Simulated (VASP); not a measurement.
# FeP: structure and properties in VASP, part 4 of 6

Wanted: the relaxed cell of FeP and its properties. The start is a cell from a database of measured crystal structures.

VASP 6.6.1; r2SCAN, spin-polarised from a ferromagnetic start; plane waves and PAW (Fe, P).

Still holding for the runs below: The magnetic state follows from one typed start and may not be the lowest. Experiment finds antiferromagnetic order in this phase (below 120 K, arxiv:2003.10968), so this ferromagnetic run describes another state. The k-mesh is coarse for a metal.

So far, moment of the cell, from the last line of the log (μB): step 2 (full relaxation (r2SCAN)) 1.94; step 6 (total and projected DOS (r2SCAN)) 1.96.

**7. Field gradients at the nuclei (r2SCAN)**

Field gradients probe how far the charge around each nucleus departs from cubic symmetry; LASPH keeps the non-spherical terms inside the spheres.

Input file INCAR:

```
SYSTEM = FeP
PREC = Accurate
ENCUT = 400
EDIFF = 1E-07
NELM = 100
ISMEAR = 0
SIGMA = 0.05
LREAL = .FALSE.
ALGO = Normal
METAGGA = R2SCAN
LASPH = .TRUE.
NBANDS = 40
ISPIN = 2
MAGMOM = 0.545 0.545 0.545 0.545 -0.023 -0.023 -0.023 -0.023
LMAXMIX = 4
LORBIT = 11
LWAVE = .FALSE.
LCHARG = .FALSE.
KPAR = 4
LEFG = .TRUE.
```

Input file POSCAR:

```
FeP
1.0
    5.1333193509      0.0000000000      0.0000000000
    0.0000000000      3.0389749313      0.0000000000
    0.0000000000      0.0000000000      5.7100372204
Fe P
4 4
Direct
    0.0011990440      0.7500000000      0.2014574604
    0.9988009560      0.2500000000      0.7985425396
    0.4988009560      0.2500000000      0.7014574604
    0.5011990440      0.7500000000      0.2985425396
    0.8096038199      0.7500000000      0.5674199186
    0.1903961801      0.2500000000      0.4325800814
    0.6903961801      0.2500000000      0.0674199186
    0.3096038199      0.7500000000      0.9325800814
```

Input file KPOINTS:

```
Automatic mesh
0
Gamma
4 6 4
0 0 0
```

The projector-augmented-wave data sets are Fe and P (PBE family, release 64).

On the command line:

```sh
mpirun -np 4 vasp_std
```

The log of the run:

```text
[... set-up lines as in an earlier step ...]
 entering main loop
       N       E                     dE             d eps       ncg     rms          rms(c)
DAV:   1     0.341060804423E+03    0.34106E+03   -0.18467E+04  5760   0.123E+03
DAV:   2    -0.739420377870E+02   -0.41500E+03   -0.39094E+03  5760   0.332E+02
DAV:   3    -0.109972168979E+03   -0.36030E+02   -0.33677E+02  6752   0.113E+02
DAV:   4    -0.111771057564E+03   -0.17989E+01   -0.17813E+01  7760   0.244E+01
DAV:   5    -0.111827061332E+03   -0.56004E-01   -0.55973E-01  7568   0.395E+00    0.385E+01
DAV:   6    -0.109568020490E+03    0.22590E+01   -0.11736E+02  7464   0.140E+02    0.321E+01
DAV:   7    -0.961062820341E+02    0.13462E+02   -0.46480E+01  6608   0.101E+02    0.110E+01
DAV:   8    -0.968748851143E+02   -0.76860E+00   -0.59850E+00  7112   0.112E+01    0.536E+00
DAV:   9    -0.966775487397E+02    0.19734E+00   -0.48108E-01  8312   0.889E+00    0.158E+00
DAV:  10    -0.966811414108E+02   -0.35927E-02   -0.74728E-02  8880   0.180E+00    0.790E-01
DAV:  11    -0.966846058615E+02   -0.34645E-02   -0.47073E-03  8096   0.659E-01    0.329E-01
DAV:  12    -0.966852468169E+02   -0.64096E-03   -0.16605E-03  7512   0.380E-01    0.129E-01
DAV:  13    -0.966852366718E+02    0.10145E-04   -0.33555E-04  8880   0.173E-01    0.818E-02
DAV:  14    -0.966852570057E+02   -0.20334E-04   -0.76235E-05  8792   0.653E-02    0.528E-02
DAV:  15    -0.966852545998E+02    0.24059E-05   -0.22317E-05  7080   0.562E-02    0.239E-02
DAV:  16    -0.966852518067E+02    0.27930E-05   -0.83959E-06  9096   0.302E-02    0.949E-03
DAV:  17    -0.966852529498E+02   -0.11431E-05   -0.23077E-06  9040   0.109E-02    0.202E-03
DAV:  18    -0.966852532533E+02   -0.30347E-06   -0.16126E-07  4000   0.370E-03    0.128E-03
DAV:  19    -0.966852533059E+02   -0.52573E-07   -0.28105E-08  3496   0.139E-03
ion   1
     0.0000000     0.0000000    -0.0000000     1.1908506    -3.6317483     0.7254366
     0.0000445     0.0000000    -0.0000000     1.1908506    -3.6317483     0.7254366
     0.0000605     0.0000000    -0.0000000     1.1908506    -3.6317483     0.7254366
     0.0000823     0.0000000    -0.0000000     1.1908506    -3.6317482     0.7254366
     0.0001120     0.0000000    -0.0000000     1.1908506    -3.6317481     0.7254366

     0.0000000     0.0000000    -0.0000000    23.3448751   -18.4563222    31.9537504
     0.0000445     0.0000000    -0.0000000    23.3446070   -18.4563029    31.9531739
     0.0000605     0.0000000    -0.0000000    23.3444639   -18.4562911    31.9528470
     0.0000823     0.0000000    -0.0000000    23.3442369   -18.4562713    31.9523169
     0.0001120     0.0000000    -0.0000000    23.3438791   -18.4562387    31.9514622

ion   2
     0.0000000    -0.0000000    -0.0000000     1.1908506    -3.6317483     0.7254366
     0.0000445    -0.0000000    -0.0000000     1.1908506    -3.6317483     0.7254366
     0.0000605    -0.0000000    -0.0000000     1.1908506    -3.6317483     0.7254366
     0.0000823    -0.0000000    -0.0000000     1.1908506    -3.6317482     0.7254366
     0.0001120    -0.0000000    -0.0000000     1.1908506    -3.6317481     0.7254366

     0.0000000    -0.0000000    -0.0000000    23.3448751   -18.4563222    31.9537504
     0.0000445    -0.0000000    -0.0000000    23.3446070   -18.4563029    31.9531739
     0.0000605    -0.0000000    -0.0000000    23.3444639   -18.4562911    31.9528470
     0.0000823    -0.0000000    -0.0000000    23.3442369   -18.4562713    31.9523169
     0.0001120    -0.0000000    -0.0000000    23.3438791   -18.4562387    31.9514622

ion   3
     0.0000000    -0.0000000     0.0000000     1.1908506     3.6317483     0.7254366
     0.0000445    -0.0000000     0.0000000     1.1908506     3.6317483     0.7254366
     0.0000605    -0.0000000     0.0000000     1.1908506     3.6317483     0.7254366
     0.0000823    -0.0000000     0.0000000     1.1908506     3.6317482     0.7254366
     0.0001120    -0.0000000     0.0000000     1.1908506     3.6317481     0.7254366

     0.0000000    -0.0000000     0.0000000    23.3448751    18.4563222    31.9537504
     0.0000445    -0.0000000     0.0000000    23.3446070    18.4563029    31.9531739
     0.0000605    -0.0000000     0.0000000    23.3444639    18.4562911    31.9528470
     0.0000823    -0.0000000     0.0000000    23.3442369    18.4562713    31.9523169
     0.0001120    -0.0000000     0.0000000    23.3438791    18.4562387    31.9514622

ion   4
     0.0000000     0.0000000     0.0000000     1.1908506     3.6317483     0.7254366
     0.0000445     0.0000000     0.0000000     1.1908506     3.6317483     0.7254366
     0.0000605     0.0000000     0.0000000     1.1908506     3.6317483     0.7254366
     0.0000823     0.0000000     0.0000000     1.1908506     3.6317482     0.7254366
     0.0001120     0.0000000     0.0000000     1.1908506     3.6317481     0.7254366

     0.0000000     0.0000000     0.0000000    23.3448751    18.4563222    31.9537504
     0.0000445     0.0000000     0.0000000    23.3446070    18.4563029    31.9531739
     0.0000605     0.0000000     0.0000000    23.3444639    18.4562911    31.9528470
     0.0000823     0.0000000     0.0000000    23.3442369    18.4562713    31.9523169
     0.0001120     0.0000000     0.0000000    23.3438791    18.4562387    31.9514622

ion   5
     0.0000000    -0.0000000    -0.0000000     1.4396763     2.4388419     0.5921349
     0.0000365    -0.0000000    -0.0000000     1.4396763     2.4388419     0.5921349
     0.0000503    -0.0000000    -0.0000000     1.4396763     2.4388419     0.5921349
     0.0000692    -0.0000000    -0.0000000     1.4396763     2.4388419     0.5921349
     0.0000953    -0.0000000    -0.0000000     1.4396763     2.4388419     0.5921349

     0.0000000    -0.0000000    -0.0000000    23.3249278    36.7633073     4.5238307
     0.0000365    -0.0000000    -0.0000000    23.3248748    36.7632242     4.5238215
     0.0000503    -0.0000000    -0.0000000    23.3248423    36.7631733     4.5238158
     0.0000692    -0.0000000    -0.0000000    23.3247881    36.7630884     4.5238063
     0.0000953    -0.0000000    -0.0000000    23.3246986    36.7629481     4.5237906

ion   6
     0.0000000     0.0000000    -0.0000000     1.4396763     2.4388419     0.5921349
     0.0000365     0.0000000    -0.0000000     1.4396763     2.4388419     0.5921349
     0.0000503     0.0000000    -0.0000000     1.4396763     2.4388419     0.5921349
     0.0000692     0.0000000    -0.0000000     1.4396763     2.4388419     0.5921349
     0.0000953     0.0000000    -0.0000000     1.4396763     2.4388419     0.5921349

     0.0000000     0.0000000    -0.0000000    23.3249278    36.7633073     4.5238307
     0.0000365     0.0000000    -0.0000000    23.3248748    36.7632242     4.5238215
     0.0000503     0.0000000    -0.0000000    23.3248423    36.7631733     4.5238158
     0.0000692     0.0000000    -0.0000000    23.3247881    36.7630884     4.5238063
     0.0000953     0.0000000    -0.0000000    23.3246986    36.7629481     4.5237906

ion   7
     0.0000000    -0.0000000    -0.0000000     1.4396763    -2.4388419     0.5921349
     0.0000365    -0.0000000    -0.0000000     1.4396763    -2.4388419     0.5921349
     0.0000503    -0.0000000    -0.0000000     1.4396763    -2.4388419     0.5921349
     0.0000692    -0.0000000    -0.0000000     1.4396763    -2.4388419     0.5921349
     0.0000953    -0.0000000    -0.0000000     1.4396763    -2.4388419     0.5921349

     0.0000000    -0.0000000    -0.0000000    23.3249278   -36.7633073     4.5238307
     0.0000365    -0.0000000    -0.0000000    23.3248748   -36.7632242     4.5238215
     0.0000503    -0.0000000    -0.0000000    23.3248423   -36.7631733     4.5238158
     0.0000692    -0.0000000    -0.0000000    23.3247881   -36.7630884     4.5238063
     0.0000953    -0.0000000    -0.0000000    23.3246986   -36.7629481     4.5237906

ion   8
     0.0000000    -0.0000000    -0.0000000     1.4396763    -2.4388419     0.5921349
     0.0000365    -0.0000000    -0.0000000     1.4396763    -2.4388419     0.5921349
     0.0000503    -0.0000000    -0.0000000     1.4396763    -2.4388419     0.5921349
     0.0000692    -0.0000000    -0.0000000     1.4396763    -2.4388419     0.5921349
     0.0000953    -0.0000000    -0.0000000     1.4396763    -2.4388419     0.5921349

     0.0000000    -0.0000000    -0.0000000    23.3249278   -36.7633073     4.5238307
     0.0000365    -0.0000000    -0.0000000    23.3248748   -36.7632242     4.5238215
     0.0000503    -0.0000000    -0.0000000    23.3248423   -36.7631733     4.5238158
     0.0000692    -0.0000000    -0.0000000    23.3247881   -36.7630884     4.5238063
     0.0000953    -0.0000000    -0.0000000    23.3246986   -36.7629481     4.5237906

   1 F= -.96685253E+02 E0= -.96684577E+02  d E =-.135311E-02  mag=     1.9407
```

It took 75 s on 4 MPI ranks of Intel Xeon 6975P-C (Granite Rapids), shared host; peak memory 1.1 GiB; 4.4 min of CPU time.

Parts of OUTCAR (step 7):

```text
   k-points           NKPTS =     36   k-points in BZ     NKDIM =     36   number of bands    NBANDS=     40

   NELECT =      52.0000    total number of electrons

 E-fermi :   9.7723

 spin component 1
 k-point     1 :       0.0000    0.0000    0.0000
  band No.  band energies     occupation
    ...
     23       8.6761      1.00000
     24       8.7291      1.00000
     25       8.7592      1.00000
     26       9.0763      1.00000
     27       9.0925      1.00000
     28       9.9294      0.00000
     29      11.1643      0.00000
     30      11.4279      0.00000
     31      12.9528      0.00000
     32      13.0851      0.00000
    ...

 k-point     4 :       0.0000    0.1667    0.0000
  band No.  band energies     occupation
    ...
     23       8.5893      1.00000
     24       8.7691      1.00000
     25       8.8971      1.00000
     26       8.9102      1.00000
     27       9.0682      1.00000
     28      10.0523      0.00000
     29      11.0705      0.00000
     30      11.6143      0.00000
     31      11.6420      0.00000
     32      11.8546      0.00000
    ...

  Total       -0.0325262     -0.0120131     -0.0277941     -0.0000000      0.0000000      0.0000000
  in kB       -0.5850323     -0.2160733     -0.4999178     -0.0000000      0.0000000      0.0000000
  external PRESSURE =      -0.4336745 kB  Pullay stress =       0.0000000 kB

 POSITION                                       TOTAL-FORCE (eV/Angst)
 -----------------------------------------------------------------------------------
      0.00616      2.27923      1.15033         0.003678     -0.000000     -0.004135
      5.12716      0.75974      4.55971        -0.003678     -0.000000      0.004135
      2.56050      0.75974      4.00535        -0.003678     -0.000000     -0.004135
      2.57281      2.27923      1.70469         0.003678      0.000000      0.004135
      4.15595      2.27923      3.23999         0.003371     -0.000000      0.000627
      0.97736      0.75974      2.47005        -0.003371     -0.000000     -0.000627
      3.54402      0.75974      0.38497        -0.003371     -0.000000      0.000627
      1.58930      2.27923      5.32507         0.003371      0.000000     -0.000627
 -----------------------------------------------------------------------------------
    total drift:                                0.000000     -0.000000     -0.000000

  FREE ENERGIE OF THE ION-ELECTRON SYSTEM (eV)
  ---------------------------------------------------
  free  energy   TOTEN  =       -96.6852533059 eV

  energy  without entropy=      -96.6839001930  energy(sigma->0) =      -96.68457675

 Electric field gradients after diagonalization (V/A^2)
 (convention: |V_zz| > |V_xx| > |V_yy|)
----------------------------------------------------------------------
 ion       V_xx      V_yy      V_zz     asymmetry (V_yy - V_xx)/ V_zz
----------------------------------------------------------------------
   1     -45.026    -3.822    48.848       0.844
   2     -45.026    -3.822    48.848       0.844
   3     -45.026    -3.822    48.848       0.844
   4     -45.026    -3.822    48.848       0.844
   5      35.511    20.211   -55.722       0.275
   6      35.511    20.211   -55.722       0.275
   7      35.511    20.211   -55.722       0.275
   8      35.511    20.211   -55.722       0.275
----------------------------------------------------------------------

[... 13 parts as in an earlier step ...]

[... 9 further parts left out ...]
```

Numbers from this step:

```yaml
scf_cycles: 19
bands: 40
irreducible_k_points: 36
free_energy_toten: -96.6853 eV
fermi_energy: 9.772 eV
pressure: -0.04337 GPa
moment_of_the_cell_from_the_last_line_of_the_log: 1.941 μB
```

Electric field gradients, by row:

```tsv
atom	Vxx (V/Å²)	Vyy (V/Å²)	Vzz (V/Å²)	asymmetry
Fe1	-45.03	-3.822	48.85	0.844
Fe2	-45.03	-3.822	48.85	0.844
Fe3	-45.03	-3.822	48.85	0.844
Fe4	-45.03	-3.822	48.85	0.844
P5	35.51	20.21	-55.72	0.275
P6	35.51	20.21	-55.72	0.275
P7	35.51	20.21	-55.72	0.275
P8	35.51	20.21	-55.72	0.275
```

The largest gradient, -55.72 V/Å², sits on P5 and like sites; the stable nuclei of P have no quadrupole moment in their ground state, so NMR and NQR don't see it.

**8. Volume scan with r2SCAN**

An equation of state needs energies on both sides of the minimum, all on one mesh and cutoff.

INCAR, as its differences from that of step 7:

```diff
@@ -3,3 +3,3 @@
 ENCUT = 400
-EDIFF = 1E-07
+EDIFF = 1E-06
 NELM = 100
@@ -19,2 +19,2 @@
 KPAR = 4
-LEFG = .TRUE.
+ISIF = 2
```

POSCAR, as its differences from that of step 7:

```diff
@@ -2,5 +2,5 @@
 1.0
-    5.1333193509      0.0000000000      0.0000000000
-    0.0000000000      3.0389749313      0.0000000000
-    0.0000000000      0.0000000000      5.7100372204
+    5.0285283277      0.0000000000      0.0000000000
+    0.0000000000      2.9769376274      0.0000000000
+    0.0000000000      0.0000000000      5.5934731414
 Fe P
```

KPOINTS is that of step 7.

On the command line:

```sh
mpirun -np 4 vasp_std
```

The log of the run:

```text
[... set-up lines as in an earlier step ...]
 entering main loop
       N       E                     dE             d eps       ncg     rms          rms(c)
DAV:   1     0.347864768783E+03    0.34786E+03   -0.18398E+04  5760   0.125E+03
DAV:   2    -0.731447854243E+02   -0.42101E+03   -0.39582E+03  5768   0.335E+02
DAV:   3    -0.109405426250E+03   -0.36261E+02   -0.34027E+02  6760   0.114E+02
DAV:   4    -0.111145750484E+03   -0.17403E+01   -0.17279E+01  7664   0.244E+01
DAV:   5    -0.111195978844E+03   -0.50228E-01   -0.50204E-01  7576   0.382E+00    0.420E+01
DAV:   6    -0.107036496565E+03    0.41595E+01   -0.10566E+02  7424   0.135E+02    0.283E+01
DAV:   7    -0.960588958987E+02    0.10978E+02   -0.41663E+01  6592   0.986E+01    0.125E+01
DAV:   8    -0.966311180973E+02   -0.57222E+00   -0.51548E+00  7128   0.112E+01    0.559E+00
DAV:   9    -0.964036572914E+02    0.22746E+00   -0.51743E-01  8248   0.938E+00    0.157E+00
DAV:  10    -0.964064724420E+02   -0.28152E-02   -0.82020E-02  8984   0.189E+00    0.738E-01
DAV:  11    -0.964085454252E+02   -0.20730E-02   -0.42254E-03  7832   0.613E-01    0.302E-01
DAV:  12    -0.964088866141E+02   -0.34119E-03   -0.14454E-03  7304   0.395E-01    0.120E-01
DAV:  13    -0.964088988698E+02   -0.12256E-04   -0.26242E-04  8888   0.139E-01    0.826E-02
DAV:  14    -0.964089095643E+02   -0.10694E-04   -0.36865E-05  8680   0.449E-02    0.561E-02
DAV:  15    -0.964089045027E+02    0.50616E-05   -0.31013E-05  7480   0.729E-02    0.128E-02
DAV:  16    -0.964089056169E+02   -0.11142E-05   -0.54589E-06  6680   0.182E-02    0.372E-03
DAV:  17    -0.964089060047E+02   -0.38775E-06   -0.50886E-07  3504   0.704E-03
   1 F= -.96408906E+02 E0= -.96408072E+02  d E =-.166887E-02  mag=     1.9263
```

The job ended after 61 s (4 MPI ranks; peak memory 1 GiB; 3.5 min of CPU time).

From OUTCAR (step 8):

```text
   ENCUT  =  400.0 eV  29.40 Ry    5.42 a.u.   8.20  4.85  9.12*2*pi/ulx,y,z

   NELECT =      52.0000    total number of electrons

 E-fermi :  10.7214

 spin component 1
 k-point     1 :       0.0000    0.0000    0.0000
  band No.  band energies     occupation
    ...
     23       9.4853      1.00000
     24       9.5144      1.00000
     25       9.5934      1.00000
     26       9.9186      1.00000
     27       9.9391      1.00000
     28      10.8605      0.00004
     29      12.2049      0.00000
     30      12.6140      0.00000
     31      14.1459      0.00000
     32      14.2661      0.00000
    ...

 k-point     2 :       0.2500    0.0000    0.0000
  band No.  band energies     occupation
    ...
     22       9.1527      1.00000
     23       9.2651      1.00000
     24       9.5703      1.00000
     25       9.8317      1.00000
     26       9.8857      1.00000
     27      10.8214      0.00233
     28      11.0033      0.00000
     29      12.8452      0.00000
     30      12.9626      0.00000
     31      13.2008      0.00000
    ...

  Total        9.2581817      7.5798269      9.6374030      0.0000000      0.0000000      0.0000000
  in kB      177.1511955    145.0366228    184.4074266      0.0000000      0.0000000      0.0000000
  external PRESSURE =     168.8650816 kB  Pullay stress =       0.0000000 kB

 POSITION                                       TOTAL-FORCE (eV/Angst)
 -----------------------------------------------------------------------------------
      0.00603      2.23270      1.12685        -0.150601      0.000000     -0.218739
      5.02250      0.74423      4.46663         0.150601     -0.000000      0.218739
      2.50823      0.74423      3.92358         0.150601      0.000000     -0.218739
      2.52029      2.23270      1.66989        -0.150601     -0.000000      0.218739
      4.07112      2.23270      3.17385         0.170940     -0.000000     -0.055214
      0.95741      0.74423      2.41963        -0.170940     -0.000000      0.055214
      3.47168      0.74423      0.37711        -0.170940     -0.000000     -0.055214
      1.55685      2.23270      5.21636         0.170940     -0.000000      0.055214
 -----------------------------------------------------------------------------------
    total drift:                                0.000000     -0.000000      0.000000

  FREE ENERGIE OF THE ION-ELECTRON SYSTEM (eV)
  ---------------------------------------------------
  free  energy   TOTEN  =       -96.4089060047 eV

  energy  without entropy=      -96.4072371319  energy(sigma->0) =      -96.40807157

 magnetization (x)
# of ion       s       p       d       tot
------------------------------------------
    1        0.007   0.000   0.524   0.531
    2        0.007   0.000   0.524   0.531
    3        0.007   0.000   0.524   0.531
    4        0.007   0.000   0.524   0.531
    5       -0.002  -0.016   0.000  -0.018
    6       -0.002  -0.016   0.000  -0.018
    7       -0.002  -0.016   0.000  -0.018
    8       -0.002  -0.016   0.000  -0.018
--------------------------------------------------
tot          0.018  -0.064   2.097   2.051

[... 4 parts as in an earlier step ...]

[... 17 further parts left out ...]
```

The scan keeps the cell's shape and the fractional positions fixed.

Numbers from this step:

```
SCF cycles                                        : 17
free energy (TOTEN)                               : -96.4089 eV
energy at zero smearing                           : -96.4081 eV
Fermi energy                                      : 10.72 eV
pressure                                          : 16.89 GPa
moment of the cell, from the last line of the log : 1.926 μB
```

Force by atom:

```tsv
atom	x (eV/Å)	y (eV/Å)	z (eV/Å)	size
Fe1	-0.151	0.000	-0.219	0.266
Fe2	0.151	0.000	0.219	0.266
Fe3	0.151	0.000	-0.219	0.266
Fe4	-0.151	0.000	0.219	0.266
P5	0.171	0.000	-0.055	0.180
P6	-0.171	0.000	0.055	0.180
P7	-0.171	0.000	-0.055	0.180
P8	0.171	0.000	0.055	0.180
```

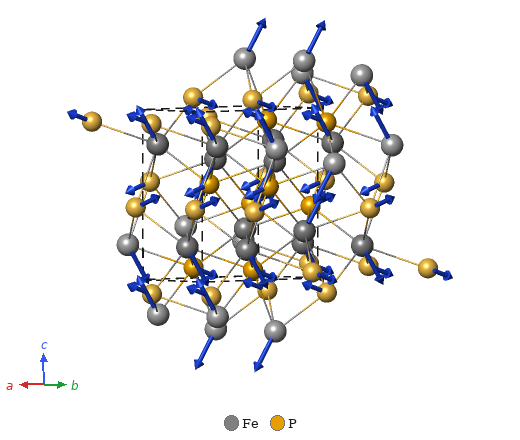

Force as arrows, the longest 0.266 eV/Å. 1×2×1 cells are drawn. Some periodic images of atoms are drawn too.

The pressure here is 16.89 GPa.

(Part 4 of 6 ends here.)

[Lines on the potential files, build, host, timing and source positions are cut from VASP's logs without a mark.]

[Logs are printed without paths, hosts, clocks, repeated set-up lines and the standing remarks that a program may print on its own settings, such as how far it seeks lower states.]

[Hosts, paths, dates, database ids (printed as entryN), source tags and the programs' standing remarks are cut or masked in the printed files.]

[A measured line is paired with the nearest computed mode of its activity, which favours agreement.]

[In band tables of VASP the shares of atoms and orbitals are scaled to a sum of 1 inside the atoms' spheres.]
